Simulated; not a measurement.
**The hydrogen interstitial H_i (bond centre, by O) in LiLaO2 (P2_1/c) at charge −1**

One charge state (−1) of a hydrogen interstitial in LiLaO2 (P2_1/c), run in a cell of 64 host atoms with 1 H put in.

Main program and level: unnamed code; plane-wave PAW DFT, PBEsol; relaxation and single points of a defect supercell at fixed charge in a uniform background.

## 1. Set-up

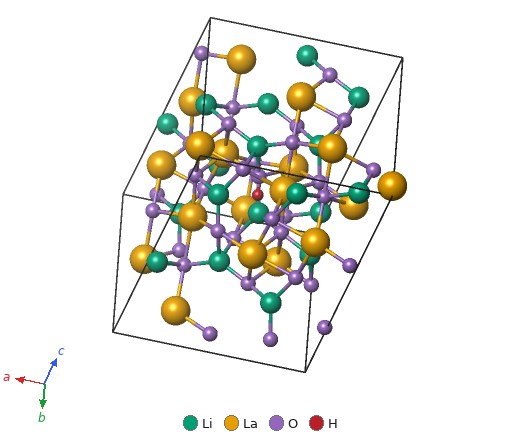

Start, viewed from a free direction; lithium teal, lanthanum orange, oxygen purple, hydrogen red. Bonds to atoms that aren't drawn are left out. Some periodic images of atoms are drawn too.

The cell holds 65 atoms: 16 Li, 16 La, 32 O and 1 H. Its edges and angles: a = 10.981 Å, b = 9.563 Å, c = 10.981 Å, α = 111.2°, β = 111.8°, γ = 111.1°. It derives from LiLaO2 (space group P2_1/c). Nearest the centre at fractional (0.382, 0.327, 0.442): H65 at 0.00 Å, Li1 at 0.95 Å, O57 at 0.96 Å, O61 at 2.49 Å, La17 at 2.55 Å, O33 at 2.57 Å, La25 at 2.74 Å, Li12 at 2.78 Å. The cell carries charge −1.

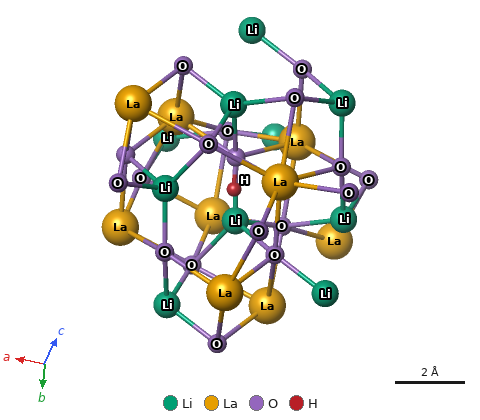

The atoms within 5 Å of the centre.

Screening for the image-charge correction: ε∞ = (4.50, 4.58, 4.51), ε0 = principal values (19.87, 20.07, 24.42), from a response run on this crystal (DFPT, PBEsol) at that run's own cell.

The cell's shortest repeat is 9.6 Å.

## 2. Geometry, PBEsol

Each atom starts 0.05 Å or so off its site in a random direction. Forces are taken at one point at (¼, ¼, ¼). The cell holds 1 electron more than the neutral one, with a uniform background that keeps it neutral on the whole.

A first try with fixed occupations did not converge (60 cycles in all, 48 s). This run has a Fermi–Dirac width of 0.01 eV.

Contents of qm1.relax_smeared/input.yaml:

```yaml
crystal:
  lattice:
    - [-7.10172383, 6.15869257, 5.67639954]
    - [4.55785073, -6.15869257, 5.72242795]
    - [7.10172383, 6.15869257, -5.67639954]
  atoms:
    - { symbol: Li, position: [0.33570452, 0.3238903, 0.34722589] }
    - { symbol: Li, position: [0.33570452, 0.8238903, 0.84722589] }
    - { symbol: Li, position: [0.83570452, 0.3238903, 0.84722589] }
    - { symbol: Li, position: [0.83570452, 0.8238903, 0.34722589] }
    - { symbol: Li, position: [0.02333559, 0.4261097, 0.26181421] }
    - { symbol: Li, position: [0.02333559, 0.9261097, 0.76181421] }
    - { symbol: Li, position: [0.52333559, 0.4261097, 0.76181421] }
    - { symbol: Li, position: [0.52333559, 0.9261097, 0.26181421] }
    - { symbol: Li, position: [0.16429548, 0.1761097, 0.65277411] }
    - { symbol: Li, position: [0.16429548, 0.6761097, 0.15277411] }
    - { symbol: Li, position: [0.66429548, 0.1761097, 0.15277411] }
    - { symbol: Li, position: [0.66429548, 0.6761097, 0.65277411] }
    - { symbol: Li, position: [0.47666441, 0.0738903, 0.73818579] }
    - { symbol: Li, position: [0.47666441, 0.5738903, 0.23818579] }
    - { symbol: Li, position: [0.97666441, 0.0738903, 0.23818579] }
    - { symbol: Li, position: [0.97666441, 0.5738903, 0.73818579] }
    - { symbol: La, position: [0.31346854, 0.49787746, 0.61403179] }
    - { symbol: La, position: [0.31346854, 0.99787746, 0.11403179] }
    - { symbol: La, position: [0.81346854, 0.49787746, 0.11403179] }
    - { symbol: La, position: [0.81346854, 0.99787746, 0.61403179] }
    - { symbol: La, position: [0.11615433, 0.25212254, 0.06559107] }
    - { symbol: La, position: [0.11615433, 0.75212254, 0.56559107] }
    - { symbol: La, position: [0.61615433, 0.25212254, 0.56559107] }
    - { symbol: La, position: [0.61615433, 0.75212254, 0.06559107] }
    - { symbol: La, position: [0.18653146, 0.00212254, 0.38596821] }
    - { symbol: La, position: [0.18653146, 0.50212254, 0.88596821] }
    - { symbol: La, position: [0.68653146, 0.00212254, 0.88596821] }
    - { symbol: La, position: [0.68653146, 0.50212254, 0.38596821] }
    - { symbol: La, position: [0.38384567, 0.24787746, 0.93440893] }
    - { symbol: La, position: [0.38384567, 0.74787746, 0.43440893] }
    - { symbol: La, position: [0.88384567, 0.24787746, 0.43440893] }
    - { symbol: La, position: [0.88384567, 0.74787746, 0.93440893] }
    - { symbol: O, position: [0.12729314, 0.05250471, 0.16469353] }
    - { symbol: O, position: [0.12729314, 0.55250471, 0.66469353] }
    - { symbol: O, position: [0.62729314, 0.05250471, 0.66469353] }
    - { symbol: O, position: [0.62729314, 0.55250471, 0.16469353] }
    - { symbol: O, position: [0.11218881, 0.19749529, 0.82478842] }
    - { symbol: O, position: [0.11218881, 0.69749529, 0.32478842] }
    - { symbol: O, position: [0.61218881, 0.19749529, 0.32478842] }
    - { symbol: O, position: [0.61218881, 0.69749529, 0.82478842] }
    - { symbol: O, position: [0.37270686, 0.44749529, 0.83530647] }
    - { symbol: O, position: [0.37270686, 0.94749529, 0.33530647] }
    - { symbol: O, position: [0.87270686, 0.44749529, 0.33530647] }
    - { symbol: O, position: [0.87270686, 0.94749529, 0.83530647] }
    - { symbol: O, position: [0.38781119, 0.30250471, 0.17521158] }
    - { symbol: O, position: [0.38781119, 0.80250471, 0.67521158] }
    - { symbol: O, position: [0.88781119, 0.30250471, 0.67521158] }
    - { symbol: O, position: [0.88781119, 0.80250471, 0.17521158] }
    - { symbol: O, position: [0.08328271, 0.18499896, 0.47130777] }
    - { symbol: O, position: [0.08328271, 0.68499896, 0.97130777] }
    - { symbol: O, position: [0.58328271, 0.18499896, 0.97130777] }
    - { symbol: O, position: [0.58328271, 0.68499896, 0.47130777] }
    - { symbol: O, position: [0.28630881, 0.06500104, 0.64828375] }
    - { symbol: O, position: [0.28630881, 0.56500104, 0.14828375] }
    - { symbol: O, position: [0.78630881, 0.06500104, 0.14828375] }
    - { symbol: O, position: [0.78630881, 0.56500104, 0.64828375] }
    - { symbol: O, position: [0.41671729, 0.31500104, 0.52869223] }
    - { symbol: O, position: [0.41671729, 0.81500104, 0.02869223] }
    - { symbol: O, position: [0.91671729, 0.31500104, 0.02869223] }
    - { symbol: O, position: [0.91671729, 0.81500104, 0.52869223] }
    - { symbol: O, position: [0.21369119, 0.43499896, 0.35171625] }
    - { symbol: O, position: [0.21369119, 0.93499896, 0.85171625] }
    - { symbol: O, position: [0.71369119, 0.43499896, 0.85171625] }
    - { symbol: O, position: [0.71369119, 0.93499896, 0.35171625] }
  supercell: [1, 1, 1]
  defects:
    - { interstitial: { symbol: H, position: [0.382164, 0.327148, 0.441644] } }
total_charge: -1
basis:
  ecutwfc: 420
  xc_grid: 2
hamiltonian:
  xc: pbesol
kpoints:
  mp_grid: { grid: [1, 1, 1], shift: [0.25, 0.25, 0.25] }
scf:
  occupations: { method: fermi_dirac, width: 0.01 }
  max_iter: 60
output:
  forces: true
  charged_corrections:
    epsilon: [4.5, 4.58, 4.51]
    static_epsilon: [[20.94, 0.0, 1.74], [0.0, 19.87, 0.0], [1.74, 0.0, 23.55]]
relax:
  f_tol: 0.02
  max_steps: 80
  random_displacement: { amplitude: 0.05, seed: 4964 }
checkpoint:
  write: "../qm1.relax_smeared.run"
  compress: false
  write_wavefunctions: true
  write_every: 100000
```

The run is started by

```sh
$ dft run input.yaml --threads 4 --pin off --max-ram 7536MiB --backend cpu --events-out ev --progress --plain --runs-dir out
```

Numbers of over 12 decimals in the logs are rounded to 6 here.

What it wrote:

```text
[... repeated set-up lines and file paths are left out, and long positions are rounded to six places ...]
Engine: dft, aarch64-unknown-linux-gnu
Pseudopotentials: kind: paw
Pseudopotential: Li, paw, valence charge 3, recommended cutoff 420 eV (normal), Li.paw
Pseudopotential: La, paw, valence charge 11, recommended cutoff 420 eV (normal), La.paw
Pseudopotential: O, paw, valence charge 6, recommended cutoff 420 eV (normal), O.paw
Pseudopotential: H, paw, valence charge 1, recommended cutoff 420 eV (normal), H.paw
Functional definition: PBEsol
  exchange = pbesol_x
  correlation = pbesol_c
Crystal: 65 atoms, lattice volume = 819.245 Å³
Basis set: ecut = 420 eV, 16015 PW (Γ), exchange–correlation on 150×128×150 points (8 copies of the dense FFT grid, shifted against one another)
Bands: 274, of which v1, the nominal top of the filled ones, is band 209 counted from 1 (208 counted from 0)
Symmetry: 1 space group operations
k-points: 1
Non-local potential: Li, projectors of the file, l = 0: 3, l = 1: 2, l = 2: 1
Non-local potential: La, projectors of the file, l = 0: 3, l = 1: 2, l = 2: 2, l = 3: 3
Non-local potential: O, projectors of the file, l = 0: 2, l = 1: 2, l = 2: 1
Non-local potential: H, projectors of the file, l = 0: 2, l = 1: 1
PAW form: soft (Blöchl's): semilocal exchange-correlation on the pseudo side does not see the compensation charge
PAW frozen core: La, regenerated for the run's functional, and the local potential with it (the file was generated under x = pbe(κ = 0.804, μ = 0.219515), c = pbe(β = 0.066725))
PAW frozen core: O, regenerated for the run's functional, and the local potential with it (the file was generated under x = pbe(κ = 0.804, μ = 0.219515), c = pbe(β = 0.066725))
PAW one-centre angular grid: Li, 110 points (default); XC on 64 Gauss nodes
PAW one-centre angular grid: La, 590 points (default); XC on 64 Gauss nodes
PAW one-centre angular grid: O, 110 points (default); XC on 64 Gauss nodes
PAW one-centre angular grid: H, 110 points (default); XC on 64 Gauss nodes
Initial density: superposition of atomic densities (neutral atoms scaled as one to the charged cell's electrons: chi_scale 0, normalization atom), corrected by the library's trained network
Initial wavefunctions: pseudopotential atomic-orbital guess
Functional: x = pbesol(κ = 0.804, μ = 0.123457), c = pbesol(β = 0.046)
SCF iter   1: F=—  HF=-119874.330703 eV  |F-HF|=—  |Δ(HF+E_count)|=         —  Δρ=2.44e-2  dr2=5.94e0  ethr=1.77e-3  ⟨swp⟩=8.0  Hψ=1080  notcnv=0  defer=45
preconditioner: auto → Resta (q_TF=auto, 2.439 Å⁻¹)  ε∞=5.1  [insulator: Δε(μ)=0.090 eV  Ē_g=12.122 eV  σ=0.010 eV  W_gap=0.98  n_scr=202 (ndim 8)  ℏωp=24.4 eV  f_vac=0.000  D(μ)=4.45/eV (n_scr^D=12)  ε∞_Penn≈5.1]
SCF iter   2: F=—  HF=-119873.395280 eV  |F-HF|=—  |Δ(HF+E_count)|=   9.35e-1  Δρ=1.03e-2  dr2=1.95e0  ethr=1.42e-3  ⟨swp⟩=3.0  Hψ=510  notcnv=0  defer=56
SCF iter   3: F=—  HF=-119873.242734 eV  |F-HF|=—  |Δ(HF+E_count)|=   1.53e-1  Δρ=5.26e-3  dr2=9.59e-1  ethr=4.66e-4  ⟨swp⟩=6.0  Hψ=361  notcnv=0  defer=56
SCF iter   4: F=—  HF=-119873.198636 eV  |F-HF|=—  |Δ(HF+E_count)|=   4.41e-2  Δρ=2.34e-3  dr2=7.53e-2  ethr=2.29e-4  ⟨swp⟩=3.0  Hψ=323  notcnv=0  defer=57
SCF iter   5: F=—  HF=-119873.193847 eV  |F-HF|=—  |Δ(HF+E_count)|=   4.79e-3  Δρ=1.45e-3  dr2=4.97e-2  ethr=1.80e-5  ⟨swp⟩=3.0  Hψ=416  notcnv=0  defer=57
SCF iter   6: F=—  HF=-119873.190981 eV  |F-HF|=—  |Δ(HF+E_count)|=   2.87e-3  Δρ=4.59e-4  dr2=3.11e-3  ethr=1.19e-5  ⟨swp⟩=3.0  Hψ=327  notcnv=0  defer=57
SCF iter   7: F=—  HF=-119873.191175 eV  |F-HF|=—  |Δ(HF+E_count)|=   1.93e-4  Δρ=2.31e-4  dr2=7.14e-4  ethr=7.44e-7  ⟨swp⟩=2.0  Hψ=468  notcnv=0  defer=57
SCF iter   8: F=—  HF=-119873.191213 eV  |F-HF|=—  |Δ(HF+E_count)|=   3.82e-5  Δρ=8.76e-5  dr2=9.87e-5  ethr=1.71e-7  ⟨swp⟩=2.0  Hψ=402  notcnv=0  defer=57
SCF iter   9: F=—  HF=-119873.191228 eV  |F-HF|=—  |Δ(HF+E_count)|=   1.51e-5  Δρ=5.18e-5  dr2=3.63e-5  ethr=2.36e-8  ⟨swp⟩=2.0  Hψ=395  notcnv=0  defer=57
SCF iter  10: F=-119873.191226 eV  HF=-119873.191228 eV  |F-HF|=1.61e-6  |Δ(HF+E_count)|=   4.85e-8  Δρ=1.80e-5  dr2=4.13e-6  ethr=2.39e-9  ⟨swp⟩=3.0  Hψ=894  notcnv=0
SCF 1 converged in 10 iterations: F = -119873.191226 eV  dr2 = 4.13e-6
  greatest PAW one-centre occupation: 1.000 electrons in one spin orbital (limit 2), on the Li atom at site 4 (counted from 0), in its partial waves of l = 0
relax step   1: F+E_penalty+E_count = -119873.19122627 eV  Δ(F+E_penalty+E_count) = +0.000e0 eV  max|allowed force component| = 8.030e0 eV/Å  Δτ_max = 0.0000 Å  (10 SCF iters, dr2 threshold 1.00e-5 eV, accepted)
[... the SCF cycles and remarks between the steps are left out from here to the last step ...]
relax step   2: F+E_penalty+E_count = -119875.00048187 eV  Δ(F+E_penalty+E_count) = -1.809e0 eV  max|allowed force component| = 5.201e0 eV/Å  Δτ_max = 0.1948 Å  (8 SCF iters, dr2 threshold 1.00e-4 eV, accepted)
relax step   3: F+E_penalty+E_count = -119876.14393487 eV  Δ(F+E_penalty+E_count) = -1.143e0 eV  max|allowed force component| = 4.089e0 eV/Å  Δτ_max = 0.2000 Å  (7 SCF iters, dr2 threshold 1.00e-4 eV, accepted)
relax step   4: F+E_penalty+E_count = -119877.25908250 eV  Δ(F+E_penalty+E_count) = -1.115e0 eV  max|allowed force component| = 2.521e0 eV/Å  Δτ_max = 0.1906 Å  (7 SCF iters, dr2 threshold 1.00e-4 eV, accepted)
relax step   5: F+E_penalty+E_count = -119877.87452716 eV  Δ(F+E_penalty+E_count) = -6.154e-1 eV  max|allowed force component| = 1.059e0 eV/Å  Δτ_max = 0.1943 Å  (6 SCF iters, dr2 threshold 1.00e-4 eV, accepted)
relax step   6: F+E_penalty+E_count = -119878.18575264 eV  Δ(F+E_penalty+E_count) = -3.112e-1 eV  max|allowed force component| = 1.167e0 eV/Å  Δτ_max = 0.1948 Å  (6 SCF iters, dr2 threshold 1.00e-4 eV, accepted)
relax step   7: F+E_penalty+E_count = -119878.55153301 eV  Δ(F+E_penalty+E_count) = -3.658e-1 eV  max|allowed force component| = 1.767e0 eV/Å  Δτ_max = 0.1943 Å  (6 SCF iters, dr2 threshold 1.00e-4 eV, accepted)
relax step   8: F+E_penalty+E_count = -119879.14258257 eV  Δ(F+E_penalty+E_count) = -5.910e-1 eV  max|allowed force component| = 1.797e0 eV/Å  Δτ_max = 0.1920 Å  (5 SCF iters, dr2 threshold 1.00e-4 eV, accepted)
relax step   9: F+E_penalty+E_count = -119879.67371402 eV  Δ(F+E_penalty+E_count) = -5.311e-1 eV  max|allowed force component| = 1.461e0 eV/Å  Δτ_max = 0.1953 Å  (5 SCF iters, dr2 threshold 1.00e-4 eV, accepted)
relax step  10: F+E_penalty+E_count = -119880.12632934 eV  Δ(F+E_penalty+E_count) = -4.526e-1 eV  max|allowed force component| = 9.021e-1 eV/Å  Δτ_max = 0.1950 Å  (5 SCF iters, dr2 threshold 1.00e-4 eV, accepted)
relax step  11: F+E_penalty+E_count = -119880.37682219 eV  Δ(F+E_penalty+E_count) = -2.505e-1 eV  max|allowed force component| = 4.175e-1 eV/Å  Δτ_max = 0.1948 Å  (5 SCF iters, dr2 threshold 1.00e-4 eV, accepted)
relax step  12: F+E_penalty+E_count = -119880.54768099 eV  Δ(F+E_penalty+E_count) = -1.709e-1 eV  max|allowed force component| = 2.558e-1 eV/Å  Δτ_max = 0.2000 Å  (5 SCF iters, dr2 threshold 3.73e-5 eV, accepted)
relax step  13: F+E_penalty+E_count = -119880.61231999 eV  Δ(F+E_penalty+E_count) = -6.464e-2 eV  max|allowed force component| = 2.412e-1 eV/Å  Δτ_max = 0.1925 Å  (7 SCF iters, dr2 threshold 1.40e-5 eV, accepted)
relax step  14: F+E_penalty+E_count = -119880.62239453 eV  Δ(F+E_penalty+E_count) = -1.007e-2 eV  max|allowed force component| = 1.131e-1 eV/Å  Δτ_max = 0.0283 Å  (5 SCF iters, dr2 threshold 2.18e-5 eV, accepted)
relax step  15: F+E_penalty+E_count = -119880.62825902 eV  Δ(F+E_penalty+E_count) = -5.864e-3 eV  max|allowed force component| = 2.816e-2 eV/Å  Δτ_max = 0.0267 Å  (5 SCF iters, dr2 threshold 2.81e-6 eV, accepted)
SCF iter   1: F=—  HF=-119880.628605 eV  |F-HF|=—  |Δ(HF+E_count)|=         —  Δρ=2.02e-4  dr2=2.96e-4  ethr=7.75e-7  ⟨swp⟩=4.0  Hψ=554  notcnv=0  defer=58
SCF iter   2: F=—  HF=-119880.628556 eV  |F-HF|=—  |Δ(HF+E_count)|=   4.89e-5  Δρ=1.08e-4  dr2=8.21e-5  ethr=7.08e-8  ⟨swp⟩=2.0  Hψ=413  notcnv=0  defer=58
SCF iter   3: F=—  HF=-119880.628654 eV  |F-HF|=—  |Δ(HF+E_count)|=   9.78e-5  Δρ=6.74e-5  dr2=3.49e-5  ethr=1.96e-8  ⟨swp⟩=2.0  Hψ=389  notcnv=0  defer=58
SCF iter   4: F=—  HF=-119880.628647 eV  |F-HF|=—  |Δ(HF+E_count)|=   7.33e-6  Δρ=9.60e-6  dr2=9.31e-7  ethr=8.34e-9  ⟨swp⟩=2.0  Hψ=365  notcnv=0  defer=58
SCF iter   5: F=-119880.628647 eV  HF=-119880.628647 eV  |F-HF|=2.75e-9  |Δ(HF+E_count)|=   9.65e-9  Δρ=2.64e-6  dr2=7.01e-8  ethr=2.39e-11  ⟨swp⟩=3.0  Hψ=941  notcnv=0
SCF 16 converged in 5 iterations: F = -119880.628647 eV  dr2 = 7.01e-8
relax step  16: F+E_penalty+E_count = -119880.62864684 eV  Δ(F+E_penalty+E_count) = -3.878e-4 eV  max|allowed force component| = 1.061e-2 eV/Å  Δτ_max = 0.0068 Å  (5 SCF iters, accepted)
NSCF: frozen V_eff on 1 k-points
the band table was solved once a step of the walk had ended and its energy, with any forces and stress, was formed, with the checks that follow a solve (1325 applications of the Hamiltonian). They found nothing against the state; [...]
SCF converged after 5 iterations
Free energy (F): -119880.628647 eV
Harris-Foulkes:  -119880.628647 eV  (|F-HF|=2.75e-9)
Internal energy: -119880.628647 eV  (E = F + TS)
E sigma→0 (E₀):  -119880.628647 eV
Fermi energy:    11.005236 eV
--- Per-component energies (eV) ---
  E_band       = -1246.633072
  E_kinetic    = 9107.350851
  E_local      = -16065.619070  (includes V_loc(G=0)·N_el)
  E_nonlocal   = 2590.255422
  E_hartree    = 5579.381455
  E_xc         = -4780.698702
  E_vxc        = -5654.690917  (∫ρ·V_xc dr)
  E_paw        = -90458.951824  (= ΣΔE_a)
  E_vpaw       = -2382.769056  (= ΣTr[D̂ρ^β])
  E_aug_tail   = 0.076306  (compensation charges beyond the density's cutoff)
  E_ewald      = -25856.264449
  E_core_change = 3.841364  (= ΣΔE_core)
  E_smearing   = -0.000000  (= −TS)
  E_closure    = 0.000000  (closes the sum)
  E_deformation_potential = -20.660181  (in the stress; not in F)
  Σ components = -119880.628647   (vs F -119880.628647, Δ=0.00e0)
--- Forces (eV/Å), atoms counted from 1 ---
  atom   1  Li     0.00214019    -0.00508816    -0.00369193
  atom   2  Li     0.00004060     0.00119439     0.00067118
  [... 4 atoms left out ...]
  atom   7  Li     0.00018782    -0.00071624     0.00100040
  [... 4 atoms left out ...]
  atom  12  Li     0.00077545    -0.00046491     0.00046014
  [... 4 atoms left out ...]
  atom  17  La    -0.00250920     0.00156385     0.00217440
  [... 7 atoms left out ...]
  atom  25  La    -0.00170101    -0.00078837     0.00200161
  [... 7 atoms left out ...]
  atom  33  O      0.00062329     0.00022465    -0.00136699
  [... 11 atoms left out ...]
  atom  45  O     -0.00022088     0.00500302    -0.00221038
  [... 11 atoms left out ...]
  atom  57  O     -0.00273306     0.00227994     0.00126188
  [... 3 atoms left out ...]
  atom  61  O      0.00128923     0.00119955    -0.00072896
  [... 3 atoms left out ...]
  atom  65  H     -0.00120809    -0.00894387     0.01030890
  max |Σ_I F_I| component: 6.59e-5 eV/Å
--- Charged-cell corrections in eV (Makov–Payne, q = -1.000 e, ε = [[20.940, 0.000, 1.740], [0.000, 19.870, 0.000], [1.740, 0.000, 23.550]]) ---
  F (periodic)     = -119880.628647  (uncorrected; the corrections below are reported, never added to it)
  E_corr1          = +0.103348  (monopole, q²α_M/2ε̄L, of the cell on which ε is isotropic)
  F Makov-Payne    = -119880.525299  (F + E_corr1; no measured alignment; for a localised charge, not one spread in a band: unchecked)
  no potential alignment in this run, which stands beside a crystal: run the host's input off dft write-host-input, and read the two finished runs by dft place-levels (neither reads a slab, a wire or a sheet, whose cell leaves a vacuum)
--- Band table (eV) ---
  k-point 0: bands = ["-34.0586", "-34.0392", "-34.0240", "-33.9959", [... 266 left out ...] "14.0883", "14.1027", "14.1050", "14.1097"]
--- Relaxed structure (16 steps of the walk, 16 accepted, 0 SCFs on fresh bases) ---
  F+E_penalty+E_count = -119880.62864684 eV   max|allowed force component| = 1.061e-2 eV/Å
  atoms:
    - { symbol: Li, position: [0.333576, 0.318633, 0.361297] }
    - { symbol: Li, position: [0.332765, 0.825105, 0.849868] }
    [... 4 atoms left out ...]
    - { symbol: Li, position: [0.525194, 0.432845, 0.772200] }
    [... 4 atoms left out ...]
    - { symbol: Li, position: [0.666247, 0.678555, 0.652849] }
    [... 4 atoms left out ...]
    - { symbol: La, position: [0.310954, 0.498148, 0.619533] }
    [... 7 atoms left out ...]
    - { symbol: La, position: [0.183655, 0.001625, 0.389661] }
    [... 7 atoms left out ...]
    - { symbol: O, position: [0.129999, 0.058451, 0.170429] }
    [... 11 atoms left out ...]
    - { symbol: O, position: [0.375898, 0.303493, 0.151135] }
    [... 11 atoms left out ...]
    - { symbol: O, position: [0.402930, 0.311789, 0.550511] }
    [... 3 atoms left out ...]
    - { symbol: O, position: [0.212810, 0.435517, 0.355614] }
    [... 3 atoms left out ...]
    - { symbol: H, position: [0.482530, 0.293776, 0.377368] }
```

It took 3.2 min on 4 threads of Arm Neoverse V1, shared host; peak memory 1.6 GiB.

(Continued in part 2 of 2.)

[Logs are printed without paths, hosts, clocks, repeated set-up lines and the standing remarks that a program may print on its own settings, such as how far it seeks lower states.]

[Hosts, paths, dates, database ids (printed as entryN), source tags and the programs' standing remarks are cut or masked in the printed files.]

[A defect's name tells the site on which it was built; relaxed atoms can leave that site.]

[For some hosts the program warned that the k-mesh of the response run may be too coarse for force constants and the static dielectric constant; such warnings are not shown here.]
